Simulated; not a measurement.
Atomic calculation, with input and output: Ra²⁺

System: the Ra²⁺ ion in the configuration [Rn].
Method: non-relativistic Kohn-Sham, PBE, spin-unpolarised, spherical densities, point nucleus (the in-house radial solver).

## Input file
```
Z 88
configuration [Rn]
relativity non-relativistic
functional pbe,pbe
spin unpolarised
nucleus point
```

Energies in input and log are in hartree, lengths in bohr.

Hardware: 1 CPU thread, shared host.

## The program's output
```
1s      1   2.0000       -3365.26589672
2s      1   2.0000        -577.80127133
2p      1   6.0000        -558.05831405
3s      1   2.0000        -143.11520800
3p      1   6.0000        -133.56406389
3d      1  10.0000        -115.72831765
4s      1   2.0000         -34.99537661
4p      1   6.0000         -30.67068478
4d      1  10.0000         -22.63660439
4f      1  14.0000         -11.59112823
5s      1   2.0000          -7.56616559
5p      1   6.0000          -5.97007836
5d      1  10.0000          -3.23728071
6s      1   2.0000          -1.45885515
6p      1   6.0000          -1.04001287
Etot -23097.65673595712
Ekin 23092.775107250447
Encl -54794.87185794877
Eh 9009.404702112224
Exc -404.96468737102396
err 3.3667115593532103e-09
it 15
```

## Orbitals

| orbital | occupation | energy (eV) | ⟨r⟩ (bohr) | outer maximum (bohr) |
| --- | --- | --- | --- | --- |
| 1s | 2 | −91573.6 | 0.01719 | 0.0114 |
| 2s | 2 | −15722.8 | 0.07207 | 0.0618 |
| 2p | 6 | −15185.5 | 0.06081 | 0.0479 |
| 3s | 2 | −3894.4 | 0.1801 | 0.168 |
| 3p | 6 | −3634.5 | 0.1711 | 0.157 |
| 3d | 10 | −3149.1 | 0.1485 | 0.123 |
| 4s | 2 | −952.273 | 0.3880 | 0.368 |
| 4p | 6 | −834.592 | 0.3885 | 0.365 |
| 4d | 10 | −615.973 | 0.3874 | 0.354 |
| 4f | 14 | −315.411 | 0.3806 | 0.304 |
| 5s | 2 | −205.886 | 0.8206 | 0.773 |
| 5p | 6 | −162.454 | 0.8624 | 0.801 |
| 5d | 10 | −88.091 | 0.9844 | 0.878 |
| 6s | 2 | −39.697 | 1.872 | 1.71 |
| 6p | 6 | −28.300 | 2.116 | 1.89 |

## Slater integrals of the outer shells (hartree)

```csv
integral,value
"F0(6p,6p)",0.4253
"F2(6p,6p)",0.2338
"F0(6p,6s)",0.4497
"G1(6p,6s)",0.3076
"F0(6p,5d)",0.5219
"F2(6p,5d)",0.1642
"G1(6p,5d)",0.0455
"G3(6p,5d)",0.0442
```

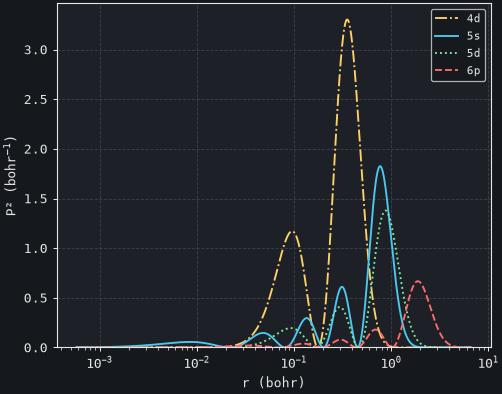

The radial probability densities P² of 5s, 5d, 4d and 6p. 4d: outer maximum at 0.354 bohr, ⟨r⟩ = 0.387 bohr, 1 node, eigenvalue −616.0 eV; 5s: outer maximum at 0.773 bohr, ⟨r⟩ = 0.821 bohr, 4 nodes, eigenvalue −205.9 eV; 5d: outer maximum at 0.878 bohr, ⟨r⟩ = 0.984 bohr, 2 nodes, eigenvalue −88.1 eV; 6p: outer maximum at 1.89 bohr, ⟨r⟩ = 2.12 bohr, 4 nodes, eigenvalue −28.3 eV.

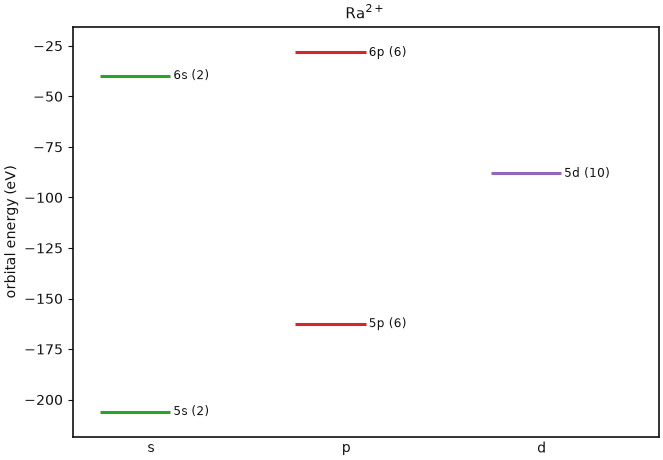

The outer levels are drawn by angular momentum (occupations in brackets). The highest occupied level is 6p at −28.3 eV. The highest 3 occupied levels, from the top down, are 6p (−28.3 eV), 6s (−39.7 eV), 5d (−88.1 eV).

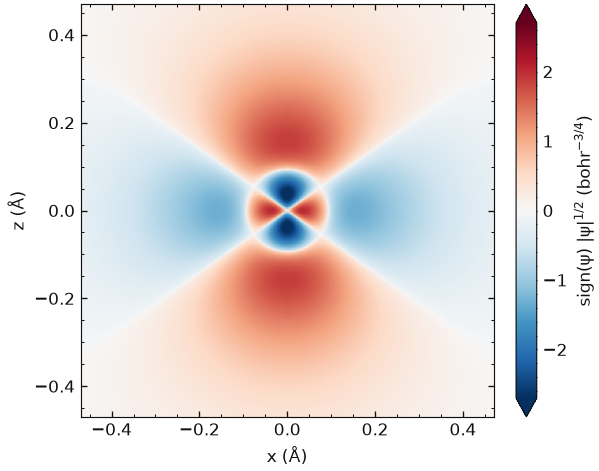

One occupied orbital is shown. In the xz plane through the nucleus, the colour gives the signed square root of ψ. (1 bohr = 0.529 Å.) The radial function comes from the spherical calculation and is multiplied by a real spherical harmonic; the overall sign is chosen so that the largest lobe of P(r) is positive. It is 4d(z²). It has two nodal cones about z and 1 radial node, at r = 0.177 bohr. The outermost maximum of P² lies at 0.354 bohr, ⟨r⟩ = 0.387 bohr, 90 % of the charge lies within 0.573 bohr, and the eigenvalue is −616.0 eV, with 10 electrons in the shell.

## Results in brief

```tsv
quantity	value
outcome	converged
total energy	−23097.6567 hartree
kinetic energy	23092.7751 hartree
electron–nucleus energy	−54794.8719 hartree
Hartree energy	9009.4047 hartree
exchange–correlation energy	−404.964687 hartree
radius at density 0.001 e/bohr³	4.00 bohr
SCF iterations	15
```

## Notes

Relativity is left out, which matters for an atom this heavy.

The run behind this took 0.1 s (wall time) on one thread (processor not recorded).
